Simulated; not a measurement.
# How the lattice of Sr takes up heat

Sr in the hexagonal space group P6₃/mmc, a = 4.185 Å and c = 6.899 Å. The phonons behind the curve were computed with PBEsol by density-functional perturbation theory on 3 × 3 × 2 wavevectors (a plane-wave cutoff of 420 eV and 12 × 12 × 6 k-points), at the computed lattice constants.

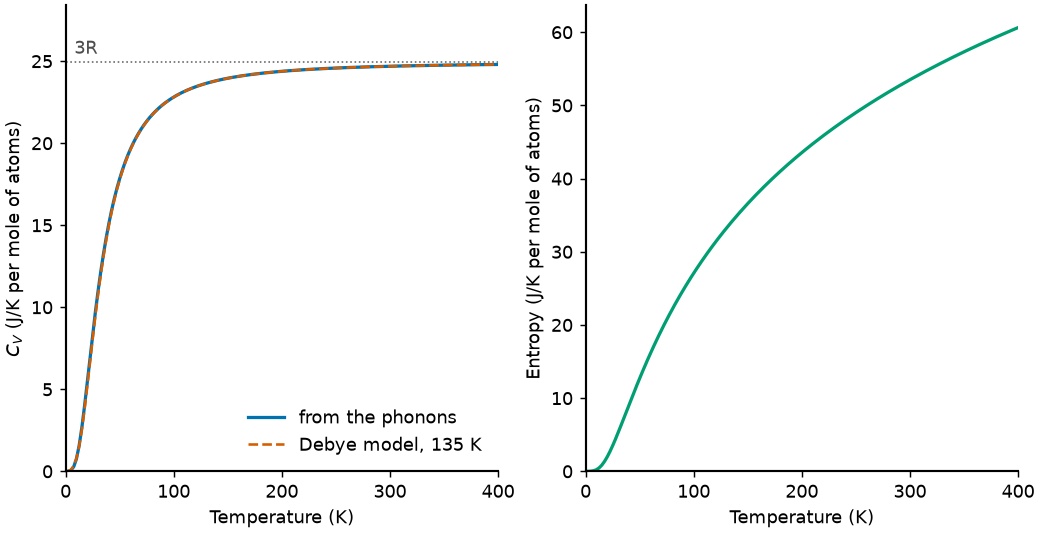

At 300 K the heat capacity is 24.7 J/K per mole of atoms, 99 % of the classical 3R = 24.9. It passes half of the classical value at 33 K. The highest phonon frequency is 102 cm⁻¹, which corresponds to 147 K: far below that temperature the stiffest modes are hardly excited. The dashed line is a Debye model with 135 K, taken from the second moment of the spectrum. It departs most near 22 K, where it is 0.3 J/K lower than the sum over the computed modes. The vibrational entropy at 300 K is 53.5 J/K per mole of atoms. All of this is harmonic, at constant volume.

Sr normally takes another structure (Fm3̄m).

The underlying crystal structure is not the ambient form of Sr, or its cell was measured under non-ambient conditions.

Run time: 79 s on 4 threads of Intel Xeon Platinum 8488C (Sapphire Rapids), shared host (DFPT phonons, PBEsol, Sr, 2 atoms, k-mesh 12×12×6, cutoff 420 eV, q-mesh 3×3×2).
